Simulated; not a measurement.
**Run report: CH4O, single-point calculation**

System: CH4O.
Method: RKS r2SCAN-D4/def2-TZVPP.

The geometry comes from this level: PBE0-D4/def2-TZVP.

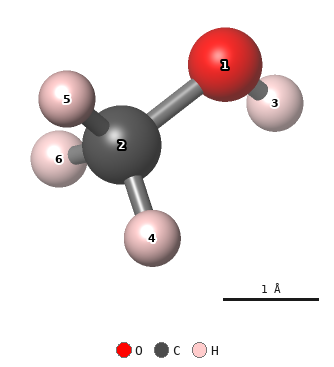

**Figure 1.** The input geometry (ball-and-stick view, seen at an oblique angle; atoms are numbered from 1 in the order of the input). Bond lengths as drawn: C–H 1.09 to 1.10 Å, C–O 1.41 Å and H–O 0.96 Å.

Key numbers:

| quantity | value |
| --- | --- |
| outcome | converged |
| total energy | −3148.5237 eV |
| mean-field energy | −3148.5138 eV |
| dispersion energy | −0.0098 eV |
| SCF solution under orbital rotations | stable |
| hardware | 8 threads of Intel Xeon, 31 GiB of memory available, shared host |
| peak memory | 0.48 GiB |

The input:
```yaml
crystal:
  periodic: [false, false, false]
  atoms:
    - {symbol: O, position_ang: [0.212043, 0.152493, 0.542074]}
    - {symbol: C, position_ang: [0.579332, -1.142241, 0.959194]}
    - {symbol: H, position_ang: [1.009754, 0.643432, 0.335299]}
    - {symbol: H, position_ang: [1.198273, -1.129909, 1.865002]}
    - {symbol: H, position_ang: [-0.342537, -1.678440, 1.186541]}
    - {symbol: H, position_ang: [1.112463, -1.697835, 0.177656]}
basis:
  gaussian: {orbitals: def2-TZVPP}
hamiltonian: {xc: r2scan, dispersion: d4}
```

Command:
```bash
dft run in.yaml --threads 8 --pin off --events-out ev --progress --plain --max-ram 19148MiB
```

Log:
```
Functional definition: r2SCAN
  name "r2SCAN"
  cite "Furness, Kaplan, Ning, Perdew & Sun, J. Phys. Chem. Lett. 11, 8208 (2020) doi:10.1021/acs.jpclett.0c02405"
  cite "Furness, Kaplan, Ning, Perdew & Sun, J. Phys. Chem. Lett. 11, 9248 (2020) doi:10.1021/acs.jpclett.0c03077"
  parent r2scan
  parameter k0 = 0.174
  parameter k1 = 0.065
  parameter a1 = 4.9479
  exchange = r2scan_x(k0 = k0, k1 = k1, a1 = a1)
  correlation = r2scan_c
567 factors; their error is unknown
mean field evaluation 1: about -3142.7952 eV, gradient 5.4e1 eV
mean field evaluation 2: about -3135.9763 eV, gradient 8.1e1 eV
mean field evaluation 4: about -3148.4992 eV, gradient 3.7e0 eV
mean field evaluation 8: about -3148.5279 eV, gradient 2.8e-2 eV
mean field evaluation 16: about -3148.5138 eV, gradient 4.2e-5 eV
mean field -3148.51381775 eV, -115.7057486632 hartree, gradient 4.2e-5 eV, S^2 0.000000; 0 other end points of the search recorded, 0 dependent functions left out
reference -3148.51382627 eV, -115.7057489760 hartree; 9, 9 occupied and 109, 109 virtual orbitals, 567 factors
Total energy: -3148.52365915 eV, -115.7061103276 hartree
```

Time and hardware: the r2SCAN-D4/def2-TZVPP run behind this (6 atoms in its input) took 0.4 s of wall time on 8 threads of Intel Xeon 6975P-C. The machine was shared, and the program was a development build.
